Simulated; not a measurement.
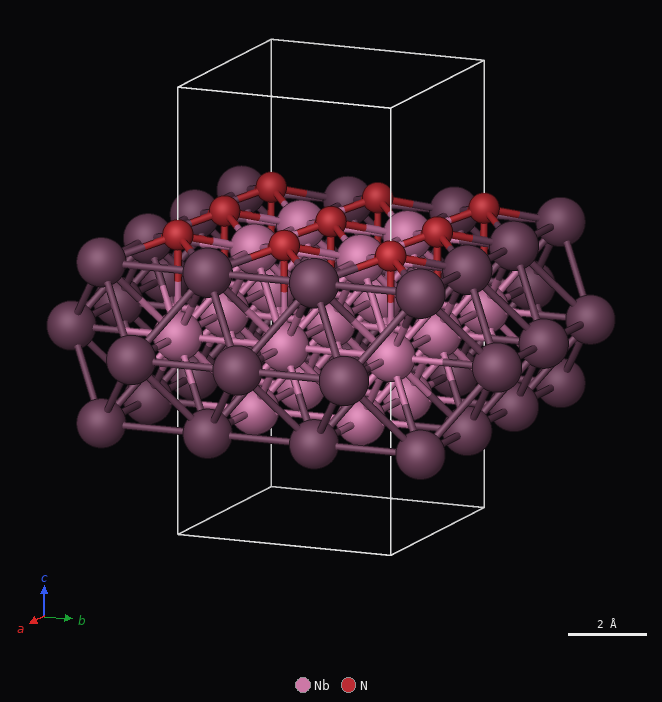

Fig. 1: The starting structure (ball-and-stick view of the 2 × 2 repeat of the cell, with the vacuum cut short, seen slightly off an axis; neighbours outside the cell are drawn fainter). An atom can appear more than once, as a periodic image.

Run report: Nb3N, geometry relaxation (part 1 of 2)

The run: geometry relaxation of Nb3N (slab, 4 atoms in the cell). Method and program: DFT PBE, scalar-relativistic, plane waves, PAW, no spin polarisation.

The structure derives from an entry of the Crystallography Open Database. The input holds or restrains some coordinates. Forces given for the steps count only the free coordinates.

**Log**
```
Engine: dft, aarch64-unknown-linux-gnu
Pseudopotentials: kind: paw
Pseudopotential: Nb, paw, valence charge 13, recommended cutoff 420 eV (normal), Nb.paw
Pseudopotential: N, paw, valence charge 5, recommended cutoff 420 eV (normal), N.paw
Functional definition: PBE
  parameter kappa = 0.804
  parameter beta = 0.06672455060314922
  exchange = pbe_x(kappa = kappa, mu = beta*pi^2/3)
  correlation = pbe_c(beta = beta)
Crystal: 4 atoms, lattice volume = 175.682 Å³
Basis set: ecut = 420 eV, 3317 PW (Γ), exchange–correlation on 40×40×270 points (8 copies of the dense FFT grid, shifted against one another)
Bands: 27, of which v1, the nominal top of the filled ones, is band 22 counted from 1 (21 counted from 0)
Symmetry: 8 space group operations
Space group: P4mm (ITA 99), of the structure as read, at distance tolerance 5.6e-5 Å
k-points: 15 of 81
Non-local potential: Nb, projectors of the file, l = 0: 3, l = 1: 2, l = 2: 2, l = 3: 1
Non-local potential: N, projectors of the file, l = 0: 2, l = 1: 2, l = 2: 1
PAW form: soft (Blöchl's): semilocal exchange-correlation on the pseudo side does not see the compensation charge
PAW one-centre angular grid: Nb, 590 points (default); XC on 64 Gauss nodes
PAW one-centre angular grid: N, 110 points (default); XC on 64 Gauss nodes
Initial density: superposition of atomic densities (neutral atoms: chi_scale 0, normalization atom), corrected by the library's trained network
Initial wavefunctions: pseudopotential atomic-orbital guess
Functional: x = pbe(κ = 0.804, μ = 0.2195149727645171), c = pbe(β = 0.06672455060314922)
SCF iter   1: F=—  HF=-14040.712375 eV  |F-HF|=—  |Δ(HF+E_count)|=         —  Δρ=5.77e-3  dr2=1.75e-1  ethr=1.77e-3  p=-0.002 e·Å  D=-2.52e-3 V/Å  ΔV_dip=0.05 eV  dr2_dipole=4.25e-2  V_vac-E_F(+/−)=4.24/4.19 eV  ⟨swp⟩=7.1  Hψ=1951  notcnv=0
efield: sawtooth ramp at fractional position 0.8038 (placed from the atoms, in the widest stretch of the axis that holds none; the zero of the levels goes with the place), width 0.0400; the density the first Hamiltonian is built on has a dipole p = -0.002 e·Å; the dipole correction subtracts the counter field D = -2.52e-3 V/Å, which shifts the + side's vacuum level by +0.05 eV against the − side's; the planar-averaged density in the ramp window peaks in size at 5.9e-5 e/Å³
preconditioner: auto → LDOS  [insulator: Δε(μ)=0.272 eV  Ē_g=5.191 eV  σ=0.100 eV  W_gap=0.80  n_scr=24 (ndim 8)  ℏωp=12.5 eV  f_vac=0.574  D(μ)=2.27/eV (n_scr^D=8)  ε∞_Penn≈6.8  β→1.0]
SCF iter   2: F=—  HF=-14040.739583 eV  |F-HF|=—  |Δ(HF+E_count)|=   2.72e-2  Δρ=8.63e-3  dr2=3.13e-1  ethr=3.99e-4  p=0.001 e·Å  D=7.93e-4 V/Å  ΔV_dip=-0.02 eV  dr2_dipole=7.93e-2  V_vac-E_F(+/−)=4.05/4.06 eV  ⟨swp⟩=2.0  Hψ=738  notcnv=0  defer=3
SCF iter   3: F=—  HF=-14040.707424 eV  |F-HF|=—  |Δ(HF+E_count)|=   3.22e-2  Δρ=1.26e-3  dr2=1.03e-2  ethr=3.99e-4  p=0.007 e·Å  D=7.35e-3 V/Å  ΔV_dip=-0.15 eV  dr2_dipole=3.44e-3  V_vac-E_F(+/−)=3.95/4.10 eV  ⟨swp⟩=2.0  Hψ=586  notcnv=0  defer=3
SCF iter   4: F=—  HF=-14040.706877 eV  |F-HF|=—  |Δ(HF+E_count)|=   5.47e-4  Δρ=5.51e-4  dr2=7.95e-4  ethr=2.34e-5  p=0.007 e·Å  D=7.52e-3 V/Å  ΔV_dip=-0.15 eV  dr2_dipole=8.19e-5  V_vac-E_F(+/−)=3.98/4.12 eV  ⟨swp⟩=1.9  Hψ=579  notcnv=0  defer=1
SCF iter   5: F=—  HF=-14040.706874 eV  |F-HF|=—  |Δ(HF+E_count)|=   3.17e-6  Δρ=1.19e-4  dr2=3.53e-5  ethr=1.81e-6  p=0.009 e·Å  D=9.56e-3 V/Å  ΔV_dip=-0.19 eV  dr2_dipole=1.91e-7  V_vac-E_F(+/−)=3.94/4.13 eV  ⟨swp⟩=2.2  Hψ=554  notcnv=0  defer=1
SCF iter   6: F=-14040.706875 eV  HF=-14040.706874 eV  |F-HF|=6.11e-7  |Δ(HF+E_count)|=   4.37e-7  Δρ=5.27e-5  dr2=3.86e-6  ethr=3.55e-8  p=0.009 e·Å  D=9.42e-3 V/Å  ΔV_dip=-0.19 eV  dr2_dipole=5.00e-8  V_vac-E_F(+/−)=3.94/4.13 eV  ⟨swp⟩=17.3  Hψ=4315  notcnv=0
SCF 1 converged in 6 iterations: F = -14040.706875 eV  dr2 = 3.86e-6
  Residual-converged pass: ⟨swp⟩=1.0  Hψ=465  notcnv=0  max |occ|·‖R‖ = 7.0e-9 eV (tolerance 1.0e-8 eV)  dr2=3.86e-6  dr2_onsite=1.11e-7  max |Δocc| = 6.6e-11
  greatest PAW one-centre occupation: 0.998 electrons in one spin orbital (limit 2), on the Nb atom at site 2 (counted from 0), in its partial waves of l = 0
relax step   1: F+E_penalty+E_count = -14040.70687484 eV  Δ(F+E_penalty+E_count) = +0.000e0 eV  max|allowed force component| = 1.742e0 eV/Å  Δτ_max = 0.0000 Å  (6 SCF iters, dr2 threshold 1.56e-5 eV, accepted)
Initial density: handed on by an earlier stage of this run
Initial wavefunctions: those handed on with the density
iter 1 solved again at ethr=8.88e-4 eV; its pass at ethr=3.10e-3 eV (dr2=3.91e-1 eV) is discarded
SCF iter   1: F=—  HF=-14040.997877 eV  |F-HF|=—  |Δ(HF+E_count)|=         —  Δρ=9.58e-3  dr2=3.76e-1  ethr=8.88e-4  p=0.009 e·Å  D=9.42e-3 V/Å  ΔV_dip=-0.19 eV  dr2_dipole=6.74e-2  V_vac-E_F(+/−)=4.02/4.20 eV  ⟨swp⟩=1.5  Hψ=1593  notcnv=0  defer=3
efield: sawtooth ramp at fractional position 0.8038 (handed on by an earlier solve), width 0.0400; the density the first Hamiltonian is built on has a dipole p = 0.009 e·Å; the dipole correction subtracts the counter field D = 9.42e-3 V/Å, which shifts the + side's vacuum level by -0.19 eV against the − side's; the planar-averaged density in the ramp window peaks in size at 2.1e-6 e/Å³
preconditioner: auto → LDOS  [insulator: Δε(μ)=0.184 eV  Ē_g=5.367 eV  σ=0.100 eV  W_gap=0.79  n_scr=24 (ndim 8)  ℏωp=12.5 eV  f_vac=0.573  D(μ)=0.96/eV (n_scr^D=6)  ε∞_Penn≈6.5  β→1.0]
SCF iter   2: F=—  HF=-14041.249951 eV  |F-HF|=—  |Δ(HF+E_count)|=   2.52e-1  Δρ=1.52e-2  dr2=4.48e0  ethr=8.54e-4  p=0.133 e·Å  D=1.37e-1 V/Å  ΔV_dip=-2.70 eV  dr2_dipole=1.66e0  V_vac-E_F(+/−)=1.53/4.23 eV  ⟨swp⟩=4.8  Hψ=1065  notcnv=0  defer=3  recentre
SCF iter   3: F=—  HF=-14040.924796 eV  |F-HF|=—  |Δ(HF+E_count)|=   3.25e-1  Δρ=3.49e-3  dr2=5.47e-2  ethr=8.54e-4  p=0.028 e·Å  D=2.89e-2 V/Å  ΔV_dip=-0.57 eV  dr2_dipole=1.21e-2  V_vac-E_F(+/−)=3.60/4.17 eV  ⟨swp⟩=3.8  Hψ=941  notcnv=0  defer=2
SCF iter   4: F=—  HF=-14040.914418 eV  |F-HF|=—  |Δ(HF+E_count)|=   1.04e-2  Δρ=1.03e-3  dr2=5.29e-3  ethr=1.24e-4  p=0.043 e·Å  D=4.40e-2 V/Å  ΔV_dip=-0.87 eV  dr2_dipole=1.63e-3  V_vac-E_F(+/−)=3.29/4.16 eV  ⟨swp⟩=2.1  Hψ=588  notcnv=0  defer=2
SCF iter   5: F=—  HF=-14040.913743 eV  |F-HF|=—  |Δ(HF+E_count)|=   6.74e-4  Δρ=4.62e-4  dr2=4.72e-4  ethr=1.20e-5  p=0.041 e·Å  D=4.26e-2 V/Å  ΔV_dip=-0.84 eV  dr2_dipole=2.32e-5  V_vac-E_F(+/−)=3.30/4.14 eV  ⟨swp⟩=2.7  Hψ=614  notcnv=0  defer=2
SCF iter   6: F=-14040.913616 eV  HF=-14040.913699 eV  |F-HF|=8.31e-5  |Δ(HF+E_count)|=   4.39e-5  Δρ=7.76e-5  dr2=7.45e-5  ethr=2.27e-7  p=0.041 e·Å  D=4.27e-2 V/Å  ΔV_dip=-0.84 eV  dr2_dipole=2.02e-5  V_vac-E_F(+/−)=3.30/4.14 eV  ⟨swp⟩=17.7  Hψ=4583  notcnv=0
SCF 2 converged in 6 iterations: F = -14040.913616 eV  dr2 = 7.45e-5
relax step   2: F+E_penalty+E_count = -14040.91361633 eV  Δ(F+E_penalty+E_count) = -2.067e-1 eV  max|allowed force component| = 4.507e-1 eV/Å  Δτ_max = 0.1950 Å  (6 SCF iters, dr2 threshold 1.00e-4 eV, accepted)
SCF iter   1: F=—  HF=-14040.938960 eV  |F-HF|=—  |Δ(HF+E_count)|=         —  Δρ=3.06e-3  dr2=3.66e-2  ethr=8.84e-4  p=0.041 e·Å  D=4.27e-2 V/Å  ΔV_dip=-0.84 eV  dr2_dipole=4.33e-3  V_vac-E_F(+/−)=3.34/4.18 eV  ⟨swp⟩=3.9  Hψ=947  notcnv=0  defer=3
efield: sawtooth ramp at fractional position 0.8038 (handed on by an earlier solve), width 0.0400; the density the first Hamiltonian is built on has a dipole p = 0.041 e·Å; the dipole correction subtracts the counter field D = 4.27e-2 V/Å, which shifts the + side's vacuum level by -0.84 eV against the − side's; the planar-averaged density in the ramp window peaks in size at 1.5e-6 e/Å³
preconditioner: auto → LDOS  [insulator: Δε(μ)=0.221 eV  Ē_g=5.387 eV  σ=0.100 eV  W_gap=0.88  n_scr=24 (ndim 8)  ℏωp=12.5 eV  f_vac=0.573  D(μ)=0.86/eV (n_scr^D=4)  ε∞_Penn≈6.4  β→1.0]
SCF iter   2: F=—  HF=-14040.961064 eV  |F-HF|=—  |Δ(HF+E_count)|=   2.21e-2  Δρ=4.26e-3  dr2=3.38e-1  ethr=8.31e-5  p=0.072 e·Å  D=7.41e-2 V/Å  ΔV_dip=-1.46 eV  dr2_dipole=9.26e-2  V_vac-E_F(+/−)=2.68/4.14 eV  ⟨swp⟩=3.0  Hψ=911  notcnv=0  defer=3
SCF iter   3: F=—  HF=-14040.931661 eV  |F-HF|=—  |Δ(HF+E_count)|=   2.94e-2  Δρ=1.20e-3  dr2=8.69e-3  ethr=8.31e-5  p=0.046 e·Å  D=4.71e-2 V/Å  ΔV_dip=-0.93 eV  dr2_dipole=1.13e-3  V_vac-E_F(+/−)=3.21/4.14 eV  ⟨swp⟩=2.2  Hψ=755  notcnv=0  defer=3
SCF iter   4: F=—  HF=-14040.931006 eV  |F-HF|=—  |Δ(HF+E_count)|=   6.56e-4  Δρ=6.87e-4  dr2=1.90e-3  ethr=1.97e-5  p=0.046 e·Å  D=4.71e-2 V/Å  ΔV_dip=-0.93 eV  dr2_dipole=1.32e-5  V_vac-E_F(+/−)=3.21/4.14 eV  ⟨swp⟩=2.1  Hψ=569  notcnv=0  defer=3
SCF iter   5: F=—  HF=-14040.930769 eV  |F-HF|=—  |Δ(HF+E_count)|=   2.36e-4  Δρ=1.05e-4  dr2=5.10e-5  ethr=4.32e-6  p=0.047 e·Å  D=4.80e-2 V/Å  ΔV_dip=-0.95 eV  dr2_dipole=9.04e-6  V_vac-E_F(+/−)=3.20/4.15 eV  ⟨swp⟩=2.0  Hψ=565  notcnv=0  defer=3
SCF iter   6: F=-14040.930757 eV  HF=-14040.930761 eV  |F-HF|=3.49e-6  |Δ(HF+E_count)|=   8.64e-6  Δρ=3.39e-5  dr2=5.00e-6  ethr=2.89e-8  p=0.047 e·Å  D=4.80e-2 V/Å  ΔV_dip=-0.95 eV  dr2_dipole=1.53e-8  V_vac-E_F(+/−)=3.20/4.14 eV  ⟨swp⟩=17.9  Hψ=4420  notcnv=0
SCF 3 converged in 6 iterations: F = -14040.930757 eV  dr2 = 5.00e-6
  Residual-converged pass: ⟨swp⟩=1.0  Hψ=465  notcnv=0  max |occ|·‖R‖ = 7.0e-9 eV (tolerance 1.0e-8 eV)  dr2=5.00e-6  dr2_onsite=4.05e-8  max |Δocc| = 3.5e-11
relax step   3: F+E_penalty+E_count = -14040.93075714 eV  Δ(F+E_penalty+E_count) = -1.714e-2 eV  max|allowed force component| = 8.718e-2 eV/Å  Δτ_max = 0.0627 Å  (6 SCF iters, dr2 threshold 1.27e-5 eV, accepted)
SCF iter   1: F=—  HF=-14040.931807 eV  |F-HF|=—  |Δ(HF+E_count)|=         —  Δρ=6.95e-4  dr2=1.83e-3  ethr=4.33e-5  p=0.047 e·Å  D=4.80e-2 V/Å  ΔV_dip=-0.95 eV  dr2_dipole=1.75e-4  V_vac-E_F(+/−)=3.20/4.15 eV  ⟨swp⟩=2.0  Hψ=843  notcnv=0  defer=2
efield: sawtooth ramp at fractional position 0.8038 (handed on by an earlier solve), width 0.0400; the density the first Hamiltonian is built on has a dipole p = 0.047 e·Å; the dipole correction subtracts the counter field D = 4.80e-2 V/Å, which shifts the + side's vacuum level by -0.95 eV against the − side's; the planar-averaged density in the ramp window peaks in size at 1.9e-6 e/Å³
preconditioner: auto → LDOS  [insulator: Δε(μ)=0.211 eV  Ē_g=5.388 eV  σ=0.100 eV  W_gap=0.86  n_scr=24 (ndim 8)  ℏωp=12.5 eV  f_vac=0.572  D(μ)=0.93/eV (n_scr^D=6)  ε∞_Penn≈6.4  β→1.0]
SCF iter   2: F=—  HF=-14040.932635 eV  |F-HF|=—  |Δ(HF+E_count)|=   8.29e-4  Δρ=8.61e-4  dr2=1.24e-2  ethr=4.15e-6  p=0.052 e·Å  D=5.41e-2 V/Å  ΔV_dip=-1.07 eV  dr2_dipole=2.74e-3  V_vac-E_F(+/−)=3.07/4.14 eV  ⟨swp⟩=3.0  Hψ=810  notcnv=0  defer=2
SCF iter   3: F=—  HF=-14040.931480 eV  |F-HF|=—  |Δ(HF+E_count)|=   1.16e-3  Δρ=3.34e-4  dr2=1.14e-3  ethr=4.15e-6  p=0.047 e·Å  D=4.85e-2 V/Å  ΔV_dip=-0.96 eV  dr2_dipole=1.66e-4  V_vac-E_F(+/−)=3.19/4.14 eV  ⟨swp⟩=2.1  Hψ=705  notcnv=0  defer=2
SCF iter   4: F=—  HF=-14040.931400 eV  |F-HF|=—  |Δ(HF+E_count)|=   8.00e-5  Δρ=1.18e-4  dr2=5.02e-5  ethr=2.58e-6  p=0.047 e·Å  D=4.88e-2 V/Å  ΔV_dip=-0.96 eV  dr2_dipole=6.35e-6  V_vac-E_F(+/−)=3.18/4.14 eV  ⟨swp⟩=2.0  Hψ=519  notcnv=0  defer=2
SCF iter   5: F=—  HF=-14040.931429 eV  |F-HF|=—  |Δ(HF+E_count)|=   2.90e-5  Δρ=3.45e-5  dr2=5.88e-6  ethr=1.14e-7  p=0.048 e·Å  D=4.91e-2 V/Å  ΔV_dip=-0.97 eV  dr2_dipole=3.36e-7  V_vac-E_F(+/−)=3.18/4.15 eV  ⟨swp⟩=2.5  Hψ=573  notcnv=0  defer=2
SCF iter   6: F=—  HF=-14040.931428 eV  |F-HF|=—  |Δ(HF+E_count)|=   5.05e-7  Δρ=8.47e-6  dr2=1.35e-7  ethr=1.34e-8  p=0.048 e·Å  D=4.91e-2 V/Å  ΔV_dip=-0.97 eV  dr2_dipole=5.55e-9  V_vac-E_F(+/−)=3.18/4.14 eV  ⟨swp⟩=2.3  Hψ=558  notcnv=0  defer=2
iter 7 did not close the SCF: its close was put off until two iterations running show no level that it waits for move by more than its bar (scf_convergence_deferred on its scf_iter line)
SCF iter   7: F=-14040.931428 eV  HF=-14040.931428 eV  |F-HF|=2.08e-9  |Δ(HF+E_count)|=   1.89e-8  Δρ=3.35e-6  dr2=1.98e-8  ethr=2.27e-10  p=0.048 e·Å  D=4.91e-2 V/Å  ΔV_dip=-0.97 eV  dr2_dipole=2.76e-9  V_vac-E_F(+/−)=3.18/4.14 eV  ⟨swp⟩=13.7  Hψ=3448  notcnv=0
iter 8 did not close the SCF: its close was put off until two iterations running show no level that it waits for move by more than its bar (scf_convergence_deferred on its scf_iter line)
SCF iter   8: F=-14040.931428 eV  HF=-14040.931428 eV  |F-HF|=1.22e-8  |Δ(HF+E_count)|=   1.12e-8  Δρ=1.21e-6  dr2=1.18e-8  ethr=4.50e-11  p=0.048 e·Å  D=4.91e-2 V/Å  ΔV_dip=-0.97 eV  dr2_dipole=3.32e-9  V_vac-E_F(+/−)=3.18/4.14 eV  ⟨swp⟩=7.4  Hψ=2645  notcnv=0
SCF iter   9: F=-14040.931428 eV  HF=-14040.931428 eV  |F-HF|=2.53e-10  |Δ(HF+E_count)|=  8.13e-10  Δρ=3.83e-7  dr2=3.07e-10  ethr=2.69e-11  p=0.048 e·Å  D=4.91e-2 V/Å  ΔV_dip=-0.97 eV  dr2_dipole=1.03e-10  V_vac-E_F(+/−)=3.18/4.14 eV  ⟨swp⟩=7.3  Hψ=2438  notcnv=0
SCF 4 converged in 9 iterations: F = -14040.931428 eV  dr2 = 3.07e-10
relax step   4: F+E_penalty+E_count = -14040.93142810 eV  Δ(F+E_penalty+E_count) = -6.710e-4 eV  max|allowed force component| = 4.854e-3 eV/Å  Δτ_max = 0.0143 Å  (9 SCF iters, accepted)
```

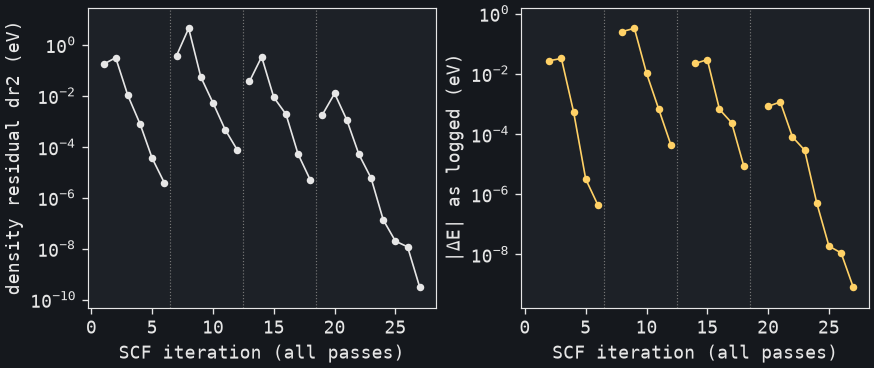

Fig. 2: Convergence of the self-consistent field: density residual dr2 and size of the energy change against the SCF iteration. The dotted lines part the SCF passes of the relaxation: geometry steps, rejected trials and re-solves on a re-selected basis. The passes take 6, 6, 6 and 9 iterations.

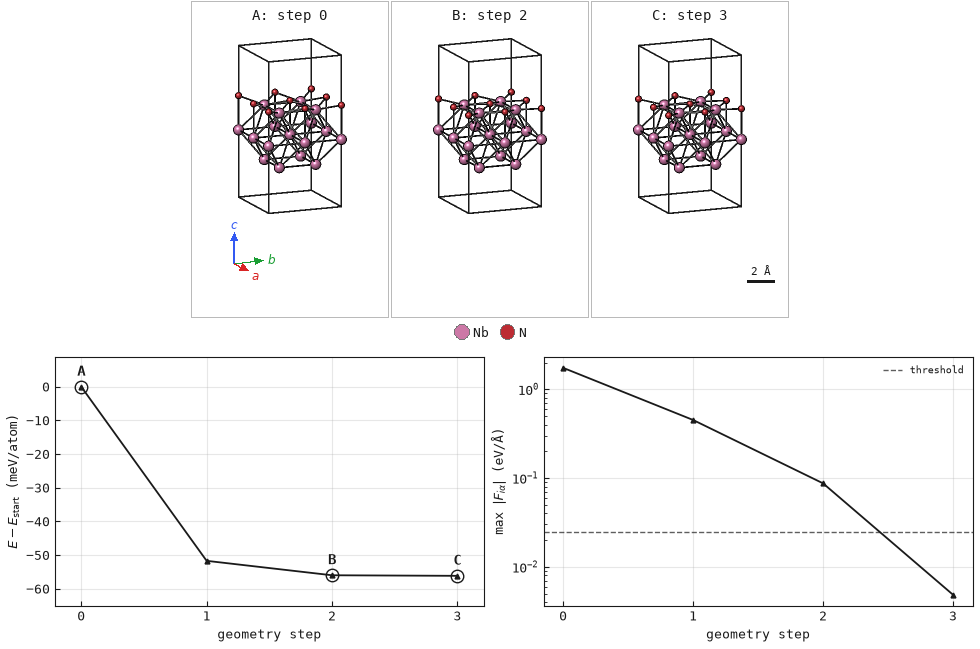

Fig. 3: Frames of the restrained relaxation (ball-and-stick view of the 2 × 2 repeat of the cell, with the vacuum cut short, seen slightly off an axis) above the curves, on which the letters mark them (the first geometry is step 0 here and step 1 in the log).

Run time: the PBE relaxation behind this (4 atoms in its input) took 36 s on one thread of Arm Neoverse V1, with a peak memory of 0.37 GiB. The command was `dft run input.yaml --threads 1 --pin off --max-ram 3072MiB --backend cpu --events-out ev --progress --plain --runs-dir out`. The host was shared, and the program was a development build.
